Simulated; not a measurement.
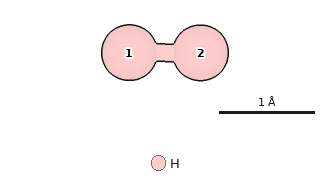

**Figure 1.** The structure as given in the input (ball-and-stick view, seen on its broad side; atoms are numbered from 1 in the order of the input).

## Run report: H2, geometry relaxation

- system: H2
- method: RKS PBE0-D4/def2-TZVP

Figures and captions count atoms from 1; the log counts them from 0 in places.

### The input
```yaml
crystal:
  periodic: [false, false, false]
  atoms:
    - {symbol: H, position_ang: [-0.408641, -1.703249, 3.427193]}
    - {symbol: H, position_ang: [-0.874138, -1.550363, 2.861807]}
basis:
  gaussian: {orbitals: def2-TZVP}
hamiltonian: {xc: pbe0, dispersion: d4}
relax: {f_tol: 0.005, max_steps: 200}
```

Run as:
```bash
dft run in.yaml --threads 5 --pin off --events-out ev --progress --plain --max-ram 66560MiB --backend cpu
```

### Log
```
Functional definition: PBE0
  name "PBE0"
  cite "Adamo & Barone, J. Chem. Phys. 110, 6158 (1999) doi:10.1063/1.478522"
  cite "Perdew, Burke & Ernzerhof, Phys. Rev. Lett. 77, 3865 (1996) doi:10.1103/PhysRevLett.77.3865"
  parent pbe
  parameter a = 0.25
  parameter kappa = 0.804
  parameter beta = 0.06672455060314922
  exchange = (1 - a)*pbe_x(kappa = kappa, mu = beta*pi^2/3) + a*exact_x
  correlation = pbe_c(beta = beta)
88 factors; their error is unknown
mean field evaluation 1: about -31.7048 eV, gradient 5.0e0 eV
mean field evaluation 2: about -31.7888 eV, gradient 7.3e-1 eV
mean field evaluation 4: about -31.7886 eV, gradient 6.0e-2 eV
mean field evaluation 8: about -31.7886 eV, gradient 1.7e-5 eV
mean field -31.78857800 eV, -1.1682086945 hartree, gradient 1.7e-5 eV, S^2 0.000000; 0 other end points of the search recorded, 0 dependent functions left out
the calculation of the forces begins
reference -31.78859388 eV, -1.1682092779 hartree; 1, 1 occupied and 11, 11 virtual orbitals, 88 factors
relax step   1: F+E_penalty+E_count = -31.79018524 eV  Δ(F+E_penalty+E_count) = +0.000e0 eV  max|allowed force component| = 5.504e-2 eV/Å  Δτ_max = 0.0000 Å  (15 SCF iters, accepted)
these checks for a lower state are left out or cut short: starts, cluster_reference, orbital_swaps, neighbouring_geometries, increment
88 factors; their error is unknown
mean field evaluation 16: about -31.7887 eV, gradient 8.3e-6 eV
mean field -31.78865271 eV, -1.1682114399 hartree, gradient 8.3e-6 eV, S^2 0.000000; 0 other end points of the search recorded, 0 dependent functions left out
the calculation of the forces begins
reference -31.78866857 eV, -1.1682120228 hartree; 1, 1 occupied and 11, 11 virtual orbitals, 88 factors
relax step   2: F+E_penalty+E_count = -31.79025926 eV  Δ(F+E_penalty+E_count) = -7.402e-5 eV  max|allowed force component| = 1.232e-3 eV/Å  Δτ_max = 0.0010 Å  (14 SCF iters, accepted)
88 factors; their error is unknown
mean field -31.78865271 eV, -1.1682114399 hartree, gradient 8.3e-6 eV, S^2 0.000000; 1 other end points of the search recorded, 0 dependent functions left out
the calculation of the forces begins
reference -31.78866857 eV, -1.1682120228 hartree; 1, 1 occupied and 11, 11 virtual orbitals, 88 factors
Total energy: -31.79027512 eV, -1.1682710626 hartree
Atom 0 at    -0.409258    -1.703046     3.426443 Å, force    -0.001014     0.000333    -0.001232 eV/Å
Atom 1 at    -0.873521    -1.550566     2.862557 Å, force     0.001014    -0.000333     0.001232 eV/Å
Dipole moment:    -0.000000     0.000000    -0.000000 e Å
```

### Trajectory as extended XYZ (Å, eV, eV/Å), 2 frames, from step=1 to step=2
```
2
Properties=species:S:1:pos:R:3:forces:R:3 step=1 energy=-31.79019
H    -0.4086   -1.7032    3.4272   -0.0453   0.0149  -0.0550
H    -0.8741   -1.5504    2.8618    0.0453  -0.0149   0.0550
2
Properties=species:S:1:pos:R:3:forces:R:3 step=2 energy=-31.79026
H    -0.4093   -1.7030    3.4264   -0.0010   0.0003  -0.0012
H    -0.8735   -1.5506    2.8626    0.0010  -0.0003   0.0012
```

### Results in brief

```csv
quantity,value
outcome,converged
total energy,−31.7903 eV
mean-field energy,−31.7887 eV
dispersion energy,−0.0016 eV
SCF solution under orbital rotations,stable
largest force (length of the vector) at the end,0.002 eV/Å
dipole moment,0.00 D
hardware,"5 CPU threads, shared host"
wall time,0.6 s (CPU time 0.22 s)
peak memory,0.77 GiB
```

Hardware used: 5 threads of AMD EPYC 7R13. The machine was shared with other jobs. The program was a development build.
